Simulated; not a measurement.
**Polarisability and absorbance of two-dimensional MgVBrClO (model structure)**

Wanted: the polarisability per area and the absorbance of a MgVBrClO (model structure) sheet. The structure is a model built here, which may or may not match a known phase.

Program: an electronic-structure code. Level of theory: DFT, PBE+U, plane-wave PAW, default files, scalar-relativistic, independent-particle optical response without local fields. Results are calculated unless marked as measured.

## 1. The structure

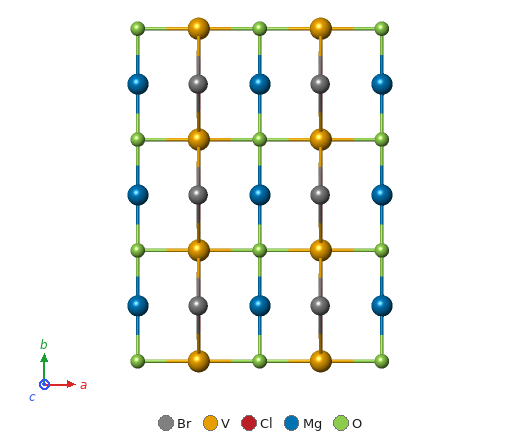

The starting structure, seen from above (bromine grey, vanadium orange, chlorine red, magnesium blue, oxygen green). 2×3×1 cells are drawn. Cl lies hidden behind other atoms in this view. Some periodic images of atoms are drawn too.

The cell holds 5 atoms: 1 Br, 1 V, 1 Cl, 1 Mg and 1 O. Cell: a = 4.442 Å, b = 4.036 Å, c = 30.566 Å, α = 90.0°, β = 90.0°, γ = 90.0°. The Cl of the upper face replaced by Br in a single layer of MgVCl2O. Vacuum lies along c. The height across the vacuum is the one that the program set for its solve, not the one typed.

Coordinates:

```cif
data_structure
_symmetry_space_group_name_H-M 'P 1'
_symmetry_Int_Tables_number 1
_cell_length_a 4.4421
_cell_length_b 4.0358
_cell_length_c 30.5659
_cell_angle_alpha 90.000
_cell_angle_beta 90.000
_cell_angle_gamma 90.000
_cell_volume 547.98
loop_
_atom_site_label
_atom_site_type_symbol
_atom_site_fract_x
_atom_site_fract_y
_atom_site_fract_z
_atom_site_occupancy
Br1 Br 0.49498 0.50000 0.37086 1
V2 V 0.50042 0.00000 0.31655 1
Cl3 Cl 0.49993 0.50000 0.26018 1
Mg4 Mg 0.00203 0.50000 0.31212 1
O5 O 0.00000 0.00000 0.31430 1
```

## 2. Relaxation

The structure was built or cut out here, so it is relaxed before any spectrum is computed.

This step: DFT, PBE+U, plane-wave PAW, default files, scalar-relativistic, relaxation.

input.yaml

```yaml
crystal:
  lattice:
    - [4.44214584, 0.0, 0.0]
    - [0.0, 4.03583829, 0.0]
    - [0.0, 0.0, 19.28850829]
  atoms:
    - { symbol: Br, position: [0.49498188, 0.5, 0.5876938] }
    - { symbol: V, position: [0.50041859, 0.0, 0.50162288], spin: 2.0 }
    - { symbol: Cl, position: [0.49992749, 0.5, 0.4123062] }
    - { symbol: Mg, position: [0.00203253, 0.5, 0.49460042] }
    - { symbol: O, position: [0.0, 0.0, 0.49805969] }
  periodic: [true, true, false]
magnetization:
  spin_polarized: true
kpoints:
  mp_grid: { grid: [6, 7, 1] }
scf:
  occupations: { method: fermi_dirac, width: 0.05 }
hamiltonian:
  xc: pbe
  pseudopotentials: { kind: paw }
  hubbard: [{ species: V, l: d, u_eff: 3.25 }]
output:
  forces: true
  stress: true
relax:
  f_tol: 0.02
  max_steps: 50
  cell: {}
```

Run with:

```sh
$ dft run input.yaml --threads 4 --pin off --max-ram 8192MiB --backend cpu --events-out ev --progress --plain --runs-dir out
```

Numbers of over 12 decimals in the logs are rounded to 6 here.

The log of the run:

```text
Warning: crystal.periodic: the lattice vector that does not repeat stood 0.000° off the slab's normal, 19.289 Å along it as the deck builds it. The run solves the slab on a vector along the normal, 30.566 Å long, with every atom where it was (on the deck's vector they left 15.91 Å outside them, and the widest stretch free of ions among them is 1.66 Å). A fractional position that the run reports is one of the run's ce [...]
crystal.periodic: the lattice vector that does not repeat stood 0.000° off the slab's normal, 19.289 Å along it as the deck builds it. The run solves the slab on a vector along the normal, 30.566 Å long, with every atom where it was (on the deck's vector they left 15.91 Å outside them, and the widest stretch free of ions among them is 1.66 Å). A fractional position that the run reports is one of the run's cell, which [...]
Br: projections on atomic orbitals take those of the free atom [Ar 3d10] 4s2 4p5, of charge +0.00 (hamiltonian.pseudopotentials.projection_atoms); the dataset's partial waves leave at most 2.8e-6 of an orbital's norm unspanned inside its sphere
V: projections on atomic orbitals take those of the free atom [Ne] 3s2 3p6 3d3 4s2, of charge +0.00 (hamiltonian.pseudopotentials.projection_atoms); the dataset's partial waves leave at most 5.8e-7 of an orbital's norm unspanned inside its sphere
Cl: projections on atomic orbitals take those of the free atom [Ne] 3s2 3p5, of charge +0.00 (hamiltonian.pseudopotentials.projection_atoms); the dataset's partial waves leave at most 2.1e-7 of an orbital's norm unspanned inside its sphere
Mg: projections on atomic orbitals take those of the free atom [He] 2s2 2p6 3s2, of charge +0.00 (hamiltonian.pseudopotentials.projection_atoms); the dataset's partial waves leave at most 2.0e-8 of an orbital's norm unspanned inside its sphere
O: projections on atomic orbitals take those of the free atom [He] 2s2 2p4, of charge +0.00 (hamiltonian.pseudopotentials.projection_atoms); the dataset's partial waves leave at most 1.9e-8 of an orbital's norm unspanned inside its sphere
Engine: dft, aarch64-unknown-linux-gnu
Pseudopotentials: kind: paw
Pseudopotential: Br, paw, valence charge 7, recommended cutoff 420 eV (normal), Br.paw
Pseudopotential: V, paw, valence charge 13, recommended cutoff 420 eV (normal), V.paw
Pseudopotential: Cl, paw, valence charge 7, recommended cutoff 420 eV (normal), Cl.paw
Pseudopotential: Mg, paw, valence charge 10, recommended cutoff 420 eV (normal), Mg.paw
Pseudopotential: O, paw, valence charge 6, recommended cutoff 420 eV (normal), O.paw
Functional definition: PBE
  parameter kappa = 0.804
  parameter beta = 0.066725
  exchange = pbe_x(kappa = kappa, mu = beta*pi^2/3)
  correlation = pbe_c(beta = beta)
Crystal: 5 atoms, lattice volume = 547.979 Å³
Basis set: ecut = 420 eV, 10697 PW (Γ), exchange–correlation on 60×54×432 points (8 copies of the dense FFT grid, shifted against one another)
Bands: 28, of which v1, the nominal top of the filled ones, is band 22 counted from 1 (21 counted from 0)
Symmetry: 2 space group operations
Space group: Pm (ITA 6), of the structure as read, at distance tolerance 8.2e-5 Å
Magnetic group: BNS 6.18 (UNI 25), of the structure as read, at distance tolerance 8.2e-5 Å
k-points: 16 of 42 (time reversal used)
Non-local potential: Br, projectors of the file, l = 0: 2, l = 1: 2, l = 2: 2
Non-local potential: V, projectors of the file, l = 0: 3, l = 1: 2, l = 2: 3, l = 3: 1
Non-local potential: Cl, projectors of the file, l = 0: 2, l = 1: 2, l = 2: 2
Non-local potential: Mg, projectors of the file, l = 0: 3, l = 1: 2, l = 2: 1
Non-local potential: O, projectors of the file, l = 0: 2, l = 1: 2, l = 2: 1
PAW form: soft (Blöchl's): semilocal exchange-correlation on the pseudo side does not see the compensation charge
PAW one-centre angular grid: Br, 110 points (default); XC on 64 Gauss nodes
PAW one-centre angular grid: V, 590 points (default); XC on 64 Gauss nodes
PAW one-centre angular grid: Cl, 110 points (default); XC on 64 Gauss nodes
PAW one-centre angular grid: Mg, 110 points (default); XC on 64 Gauss nodes
PAW one-centre angular grid: O, 110 points (default); XC on 64 Gauss nodes
Initial density: superposition of atomic densities (neutral atoms: chi_scale 0, normalization atom)
Starting moments: Σ|m| = 2 μB on 1 of 5 sites
Initial wavefunctions: pseudopotential atomic-orbital guess
Functional: x = pbe(κ = 0.804, μ = 0.219515), c = pbe(β = 0.066725)
SCF iter   1: F=—  HF=-9270.662606 eV  |F-HF|=—  |Δ(HF+E_count)|=         —  Δρ=2.56e-2 (↑2.56e-2 ↓2.09e-2)  dr2=1.00e1  dr2_m=9.44e-1  M=3.000 μB ∫|m|=3.223 μB  β_m=1.00  ethr=3.10e-3  ⟨swp⟩=17.8  Hψ=6884  notcnv=0
preconditioner: auto → none  [metal: Δε(μ)=0.063 eV  Ē_g=9.511 eV  σ=0.050 eV  W_gap=0.30  n_scr=56 (ndim 8)  ℏωp=7.9 eV  f_vac=0.781  D(μ)=1.05/eV (n_scr^D=4)  sad-step TF]
SCF iter   2: F=—  HF=-9269.627796 eV  |F-HF|=—  |Δ(HF+E_count)|=    1.03e0  Δρ=9.20e-3 (↑9.20e-3 ↓7.70e-3)  dr2=2.52e0  dr2_m=1.37e-2  M=3.000 μB ∫|m|=3.279 μB  β_m=1.00  ethr=3.10e-3  ⟨swp⟩=3.2  Hψ=2064  notcnv=0  defer=35
preconditioner: auto → Resta (q_TF=auto, 1.785 Å⁻¹)  ε∞=1.7  [insulator: Δε(μ)=0.979 eV  Ē_g=9.484 eV  σ=0.050 eV  W_gap=1.00  n_scr=56 (ndim 8)  ℏωp=7.9 eV  f_vac=0.778  D(μ)=0.00/eV (n_scr^D=0)  ε∞_Penn≈1.7  vacuum switching on, ρ_ref=6.5e-3 e/Å³]
spin=Collinear: Resta preconditioning applied to the charge; magnetization (m = ρ↑ − ρ↓) channel mixes plain (no charge-response kernel on spin).
SCF iter   3: F=—  HF=-9269.546461 eV  |F-HF|=—  |Δ(HF+E_count)|=   8.13e-2  Δρ=5.68e-3 (↑5.68e-3 ↓5.27e-3)  dr2=4.29e-1  dr2_m=4.00e-3  M=3.000 μB ∫|m|=3.232 μB  β_m=0.30  ethr=3.10e-3  ⟨swp⟩=3.4  Hψ=1959  notcnv=0  defer=30
SCF iter   4: F=—  HF=-9269.699952 eV  |F-HF|=—  |Δ(HF+E_count)|=   1.53e-1  Δρ=2.19e-3 (↑2.19e-3 ↓1.49e-3)  dr2=7.37e-2  dr2_m=2.76e-3  M=3.000 μB ∫|m|=3.206 μB  β_m=0.30  ethr=9.97e-4  ⟨swp⟩=3.7  Hψ=1818  notcnv=0  defer=28
SCF iter   5: F=—  HF=-9269.830293 eV  |F-HF|=—  |Δ(HF+E_count)|=   1.30e-1  Δρ=1.07e-3 (↑7.57e-4 ↓1.07e-3)  dr2=1.34e-2  dr2_m=1.33e-3  M=3.000 μB ∫|m|=3.194 μB  β_m=1.00  ethr=1.71e-4  ⟨swp⟩=3.8  Hψ=2108  notcnv=0  defer=28
SCF iter   6: F=—  HF=-9269.901236 eV  |F-HF|=—  |Δ(HF+E_count)|=   7.09e-2  Δρ=5.64e-4 (↑5.64e-4 ↓3.61e-4)  dr2=3.23e-3  dr2_m=1.19e-4  M=3.000 μB ∫|m|=3.177 μB  β_m=0.30  ethr=3.12e-5  ⟨swp⟩=2.6  Hψ=1829  notcnv=0  defer=27
[...]
--- Relaxed structure (4 steps of the walk, 4 accepted, 1 SCFs on fresh bases) ---
  F+E_penalty+E_count = -9270.09606677 eV   max|allowed force component| = 1.935e-2 eV/Å   (the final SCF, on the basis selected at the relaxed cell)
  cell:  # Å, volume = 521.2488 Å³
    - [4.320830, 0.0, 0]
    - [0.0, 3.946756, 0.0]
    - [0, 0.0, 30.565930]
  atoms:
    - { symbol: Br, position: [0.499314, 0.500000, 0.374396] }
    - { symbol: V, position: [0.499516, 0.0, 0.315422] }
    - { symbol: Cl, position: [0.499505, 0.500000, 0.260877] }
    - { symbol: Mg, position: [-0.0004414, 0.500000, 0.311212] }
    - { symbol: O, position: [-0.000532724, 0.0, 0.312101] }
--- Search for a lower minimum behind the relaxation: the rows below count on from the relaxation's ---
SCF iter   1: F=—  HF=-9270.729557 eV  |F-HF|=—  |Δ(HF+E_count)|=         —  Δρ=2.53e-2 (↑2.53e-2 ↓2.06e-2)  dr2=1.01e1  dr2_m=7.06e-1  M=3.000 μB ∫|m|=3.208 μB  β_m=1.00  ethr=3.10e-3  ⟨swp⟩=17.5  Hψ=7044  notcnv=0
preconditioner: auto → Resta (q_TF=auto, 1.800 Å⁻¹)  ε∞=1.7  [insulator: Δε(μ)=0.115 eV  Ē_g=9.665 eV  σ=0.050 eV  W_gap=0.51  n_scr=56 (ndim 8)  ℏωp=8.1 eV  f_vac=0.777  D(μ)=0.69/eV (n_scr^D=4)  ε∞_Penn≈1.7  vacuum switching on, ρ_ref=6.8e-3 e/Å³]
spin=Collinear: Resta preconditioning applied to the charge; magnetization (m = ρ↑ − ρ↓) channel mixes plain (no charge-response kernel on spin).
SCF iter   2: F=—  HF=-9269.223304 eV  |F-HF|=—  |Δ(HF+E_count)|=    1.51e0  Δρ=7.85e-3 (↑7.85e-3 ↓6.36e-3)  dr2=9.92e-1  dr2_m=1.28e-2  M=3.000 μB ∫|m|=3.239 μB  β_m=1.00  ethr=3.10e-3  ⟨swp⟩=4.4  Hψ=2330  notcnv=0  defer=31
SCF iter   3: F=—  HF=-9269.584641 eV  |F-HF|=—  |Δ(HF+E_count)|=   3.61e-1  Δρ=5.33e-3 (↑5.33e-3 ↓4.80e-3)  dr2=2.92e-1  dr2_m=2.67e-3  M=3.000 μB ∫|m|=3.213 μB  β_m=1.00  ethr=2.31e-3  ⟨swp⟩=2.9  Hψ=1663  notcnv=0  defer=29
SCF iter   4: F=—  HF=-9269.806001 eV  |F-HF|=—  |Δ(HF+E_count)|=   2.21e-1  Δρ=1.21e-3 (↑1.21e-3 ↓8.90e-4)  dr2=1.84e-2  dr2_m=4.29e-4  M=3.000 μB ∫|m|=3.196 μB  β_m=0.30  ethr=6.79e-4  ⟨swp⟩=3.8  Hψ=1904  notcnv=0  defer=29
SCF iter   5: F=—  HF=-9269.946991 eV  |F-HF|=—  |Δ(HF+E_count)|=   1.41e-1  Δρ=5.97e-4 (↑5.97e-4 ↓5.52e-4)  dr2=3.55e-3  dr2_m=2.91e-4  M=3.000 μB ∫|m|=3.183 μB  β_m=1.00  ethr=4.27e-5  ⟨swp⟩=3.1  Hψ=1919  notcnv=0  defer=29
SCF iter   6: F=—  HF=-9270.019427 eV  |F-HF|=—  |Δ(HF+E_count)|=   7.24e-2  Δρ=3.45e-4 (↑3.45e-4 ↓2.12e-4)  dr2=7.14e-4  dr2_m=5.58e-5  M=3.000 μB ∫|m|=3.169 μB  β_m=0.30  ethr=8.25e-6  ⟨swp⟩=3.1  Hψ=1920  notcnv=0  defer=26
SCF iter   7: F=—  HF=-9270.056793 eV  |F-HF|=—  |Δ(HF+E_count)|=   3.74e-2  Δρ=2.57e-4 (↑2.57e-4 ↓1.15e-4)  dr2=2.60e-4  dr2_m=8.00e-5  M=3.000 μB ∫|m|=3.162 μB  β_m=0.30  ethr=1.66e-6  ⟨swp⟩=2.8  Hψ=1672  notcnv=0  defer=26
Mixer restart at iter 7: flushing history
spin-set hold released at iteration 7 (site moments contracting): the magnetisation degrees of freedom join the quasi-Newton model from the next iteration; the mixer history was flushed
SCF iter   8: F=—  HF=-9270.075863 eV  |F-HF|=—  |Δ(HF+E_count)|=   1.91e-2  Δρ=2.42e-4 (↑2.42e-4 ↓9.23e-5)  dr2=1.92e-4  dr2_m=8.49e-5  M=3.000 μB ∫|m|=3.156 μB  β_m=0.65  ethr=6.05e-7  ⟨swp⟩=2.5  Hψ=1641  notcnv=0  defer=26
SCF iter   9: F=—  HF=-9270.096017 eV  |F-HF|=—  |Δ(HF+E_count)|=   2.02e-2  Δρ=1.05e-4 (↑8.43e-5 ↓1.05e-4)  dr2=4.93e-5  dr2_m=2.76e-5  M=3.000 μB ∫|m|=3.139 μB  β_m=0.75  ethr=4.48e-7  ⟨swp⟩=3.3  Hψ=1956  notcnv=0  defer=26
SCF iter  10: F=—  HF=-9270.096077 eV  |F-HF|=—  |Δ(HF+E_count)|=   5.99e-5  Δρ=1.08e-4 (↑1.08e-4 ↓3.81e-5)  dr2=9.83e-5  dr2_m=9.63e-6  M=3.000 μB ∫|m|=3.136 μB  β_m=0.67  ethr=1.15e-7  ⟨swp⟩=3.0  Hψ=2011  notcnv=0  defer=27
SCF iter  11: F=—  HF=-9270.096064 eV  |F-HF|=—  |Δ(HF+E_count)|=   1.26e-5  Δρ=3.13e-5 (↑1.66e-5 ↓3.13e-5)  dr2=3.70e-6  dr2_m=2.00e-6  M=3.000 μB ∫|m|=3.135 μB  β_m=0.75  ethr=1.15e-7  ⟨swp⟩=2.4  Hψ=1464  notcnv=0  defer=27
SCF iter  12: F=—  HF=-9270.096067 eV  |F-HF|=—  |Δ(HF+E_count)|=   2.92e-6  Δρ=1.27e-5 (↑1.27e-5 ↓7.46e-6)  dr2=2.69e-6  dr2_m=1.04e-7  M=3.000 μB ∫|m|=3.134 μB  β_m=0.61  ethr=8.60e-9  ⟨swp⟩=3.0  Hψ=1688  notcnv=0  defer=27
iter 13 did not close the SCF: its close was put off for a magnetic moment that had not settled (scf_convergence_deferred on its scf_iter line)
SCF iter  13: F=-9270.096067 eV  HF=-9270.096067 eV  |F-HF|=4.16e-8  |Δ(HF+E_count)|=   5.22e-7  Δρ=3.51e-6 (↑3.51e-6 ↓3.29e-6)  dr2=2.49e-8  dr2_m=4.53e-8  M=3.000 μB ∫|m|=3.134 μB  β_m=0.79  ethr=2.33e-10  ⟨swp⟩=2.8  Hψ=3133  notcnv=0
SCF iter  14: F=-9270.096067 eV  HF=-9270.096067 eV  |F-HF|=1.84e-9  |Δ(HF+E_count)|=   7.49e-8  Δρ=1.22e-6 (↑1.22e-6 ↓4.98e-7)  dr2=1.14e-8  dr2_m=2.05e-9  M=3.000 μB ∫|m|=3.134 μB  ethr=5.79e-11  ⟨swp⟩=1.9  Hψ=2950  notcnv=0
SCF 1 converged in 14 iterations: F = -9270.096067 eV  dr2 = 1.14e-8
a single-point calculation of the run's input, under the relaxation's own `scf.mixing.negative_modes` where the relaxation goes by `scf.lower_state_search: light` itself or types `scf.max_iter`, was made at the relaxed geometry, from the atoms, in 14 SCF iterations in all. It converged +0.0 meV from the relaxation's final energy, with moments (-0.01, 2.25, 0.00, 0.00, 0.03 Bohr magnetons, atom by atom), which does not count as lower, and the relaxation's result stands. No further magnetic order was relaxed to its end, and one can end lower (see `relax.adjacent_minimum`).
SCF converged after 10 iterations
Magnetization: 3.0000 μB (23.0000 up, 20.0000 down)
Absolute magnetization: 3.1339 μB (∫|ρ↑−ρ↓|, with the PAW one-centre terms)
Spin contamination: 0.0109 ħ² per cell (⟨S²⟩ above its minimum at these occupations)
Per-site moments (μB) at R_I (Å): [(-0.011001, 1.102509), (2.249236, 0.892067), (-0.00238256, 1.065645), (0.0021565, 0.814096), (0.031483, 0.814096)]
Free energy (F): -9270.096067 eV
Harris-Foulkes:  -9270.096067 eV  (|F-HF|=3.46e-11)
Internal energy: -9270.096067 eV  (E = F + TS)
E sigma→0 (E₀):  -9270.096067 eV
Fermi energy:    -3.838589 eV
--- Per-component energies (eV) ---
  E_band       = -1140.755826
  E_kinetic    = 880.510275
  E_local      = -66506.272695  (includes V_loc(G=0)·N_el)
  E_nonlocal   = 203.126750
  E_hartree    = 32541.077377
  E_xc         = -603.708324
  E_vxc        = -520.823439  (∫ρ·V_xc dr)
  E_hubbard    = 1.005015  (on-site DFT+U / exact-exchange correction)
  E_vhub       = -3.896227  (the Hubbard potential's part of the band-sum identity)
  E_paw        = -4473.395260  (= ΣΔE_a)
  E_vpaw       = -275.558381  (= ΣTr[D̂ρ^β])
  E_aug_tail   = 0.002832  (compensation charges beyond the density's cutoff)
  E_ewald      = 28687.557963
  E_smearing   = -0.000000  (= −TS)
  E_closure    = -0.000000  (closes the sum)
  Σ components = -9270.096067   (vs F -9270.096067, Δ=0.00e0)
--- Forces (eV/Å), atoms counted from 1 ---
  atom   1  Br     0.00098499     0.00000000    -0.01418241
  atom   2  V     -0.00125050     0.00000000    -0.01529484
  atom   3  Cl     0.00019533     0.00000000     0.01935302
  atom   4  Mg    -0.00106724     0.00000000    -0.00385540
  atom   5  O      0.00114276     0.00000000     0.01397840
  max |Σ_I F_I| component: 5.34e-6 eV/Å
--- 2D stress c σ (N/m, compression-positive) ---
        0.002278       0.000000      -0.000000
        0.000000      -0.002335      -0.000000
       -0.000000      -0.000000       0.000000
  P = ½ c Tr σ = -0.0000 N/m
--- Relaxed structure (4 steps of the walk, 4 accepted, 1 SCFs on fresh bases) ---
  F+E_penalty+E_count = -9270.09606677 eV   max|allowed force component| = 1.935e-2 eV/Å   (the final SCF, on the basis selected at the relaxed cell)
  cell:  # Å, volume = 521.2488 Å³
    - [4.320830, 0.0, 0]
    - [0.0, 3.946756, 0.0]
    - [0, 0.0, 30.565930]
  atoms:
    - { symbol: Br, position: [0.499314, 0.500000, 0.374396] }
    - { symbol: V, position: [0.499516, 0.0, 0.315422] }
    - { symbol: Cl, position: [0.499505, 0.500000, 0.260877] }
    - { symbol: Mg, position: [-0.0004414, 0.500000, 0.311212] }
    - { symbol: O, position: [-0.000532724, 0.0, 0.312101] }
```

The job ended after 84 s (4 threads of Arm Neoverse V2, shared host; peak memory 1.3 GiB; 5.3 min of CPU time).

With the open boundary the program solves in a cell lengthened to 30.6 Å along the normal; volumes below are of that cell.

Step by step:

| step | energy less that of the first step (eV) | largest force component (eV/Å) | volume (Å³) |
| --- | --- | --- | --- |
| 1 | 0.0000 | 0.7437 | 547.98 |
| 2 | -0.0918 | 0.3764 | 533.71 |
| 3 | -0.1171 | 0.1077 | 526.15 |
| 4 | -0.1209 | 0.0197 | 521.25 |
| 5* | -0.1178 | 0.0194 | 521.25 |
| 5* | -0.1178 | 0.0194 | 521.25 |

Relaxation steps marked * repeat the geometry before them on a plane-wave basis chosen anew for their cell, so energy and pressure can jump there.

The run keeps the 2 symmetry operations that it works with, so distortions that break them were not tested.

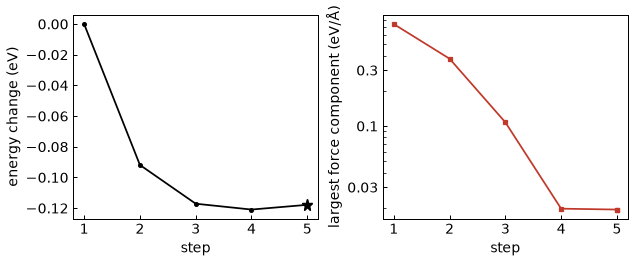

Energy and largest force along the relaxation. Stars mark steps on a basis chosen anew.

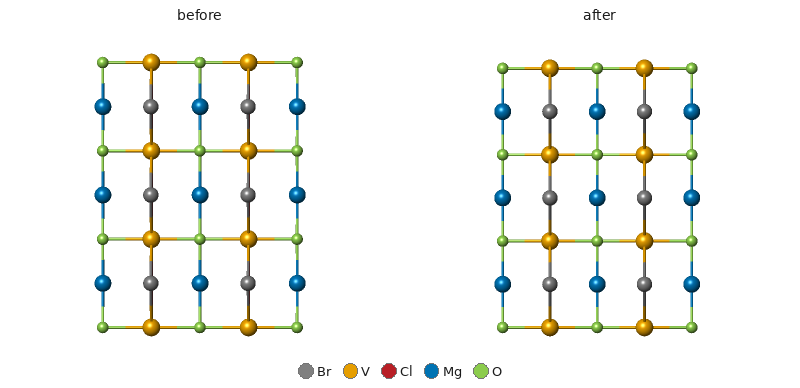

The structure before and after the relaxation, drawn at the same scale.

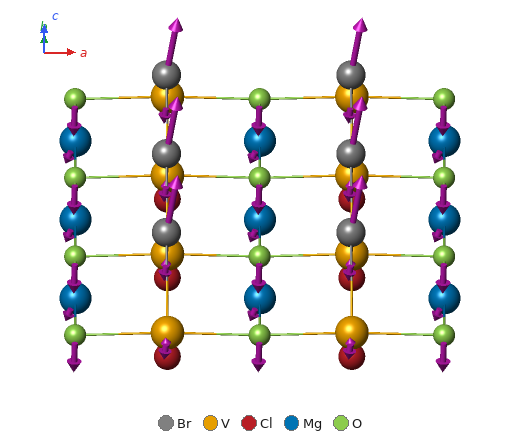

Displacements in the relaxation, exaggerated, measured against the changing cell; the longest in the cell stands for 0.11 Å. 2×3×1 cells are drawn. Some periodic images of atoms are drawn too.

| cell as run | before | after | change |
| --- | --- | --- | --- |
| a (Å) | 4.442 | 4.321 | -2.7 % |
| b (Å) | 4.036 | 3.947 | -2.2 % |

The atoms that moved most (Å, along periodic axes as changes of fractional coordinates times the final cell, across vacuum about the mean position):

| atom | dx | dy | dz | length |
| --- | --- | --- | --- | --- |
| Br1 | 0.019 | 0.000 | 0.108 | 0.110 |
| O5 | -0.002 | 0.000 | -0.067 | 0.067 |
| V2 | -0.004 | 0.000 | -0.034 | 0.035 |
| Mg4 | -0.011 | 0.000 | -0.028 | 0.030 |
| Cl3 | -0.002 | 0.000 | 0.021 | 0.021 |

Final coordinates:

```cif
data_structure
_symmetry_space_group_name_H-M 'P 1'
_symmetry_Int_Tables_number 1
_cell_length_a 4.3208
_cell_length_b 3.9468
_cell_length_c 30.5659
_cell_angle_alpha 90.000
_cell_angle_beta 90.000
_cell_angle_gamma 90.000
_cell_volume 521.25
loop_
_atom_site_label
_atom_site_type_symbol
_atom_site_fract_x
_atom_site_fract_y
_atom_site_fract_z
_atom_site_occupancy
Br1 Br 0.49931 0.50000 0.37440 1
V2 V 0.49952 0.00000 0.31542 1
Cl3 Cl 0.49950 0.50000 0.26088 1
Mg4 Mg 0.99956 0.50000 0.31121 1
O5 O 0.99947 0.00000 0.31210 1
```

The relaxation ends with a largest force component of 0.019 eV/Å.

(Part 1 of 2 ends here.)

[Logs are printed without paths, hosts, clocks, repeated set-up lines and the standing remarks that a program may print on its own settings, such as how far it seeks lower states.]

[Hosts, paths, dates, database ids (printed as entryN), source tags and the programs' standing remarks are cut or masked in the printed files.]
